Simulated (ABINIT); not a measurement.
# Diamond: band gap against temperature

Diamond (C), cubic, space group Fd3̄m (No. 227), with a = 3.567 Å. The shift comes from the electron–phonon self-energy, computed by ABINIT with PBE and summed on 32 × 32 × 32 phonon wavevectors, taken at the Kohn–Sham energies.

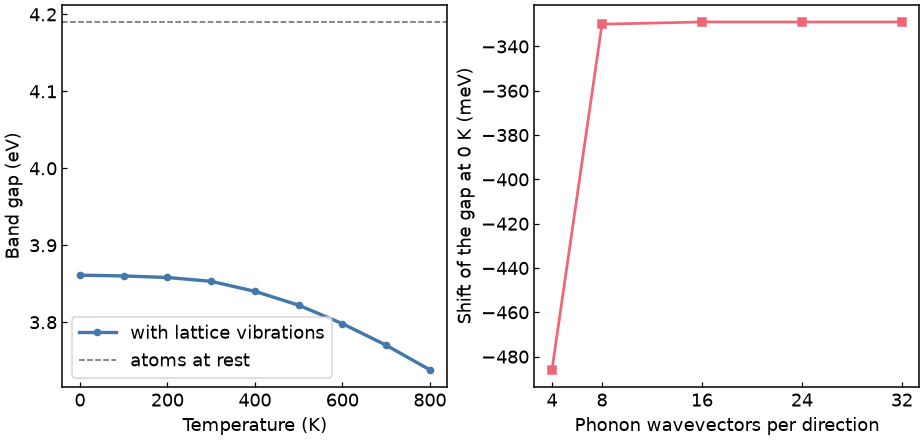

Zero-point motion lowers the gap by 329 meV. At 300 K the shift is −337 meV. The right panel follows the shift at 0 K from −486 meV on the coarsest mesh of phonon wavevectors to −329 meV on the finest. Thermal expansion is left out, and the gap of the resting crystal, 4.19 eV, is that of PBE, which is too small as a rule.

Wall times in the study that this comes from, which may hold more runs than are used here (ABINIT, PBE, C, 2 atoms, cutoff 41 Ha, q-mesh 4×4×4), all on 4 MPI ranks of Intel Xeon at 2.80GHz (Skylake/Cascade Lake), shared host:

| run | k-mesh | dense mesh | wall time |
| --- | --- | --- | --- |
| phonons and first-order potentials by linear response | 8×8×8 | – | 9.2 min |
| electron-phonon self-energy | 32×32×32 | 32×32×32 | 6 min |

Each time is that of one step. Some steps read the files of earlier runs, which need not all be listed here.
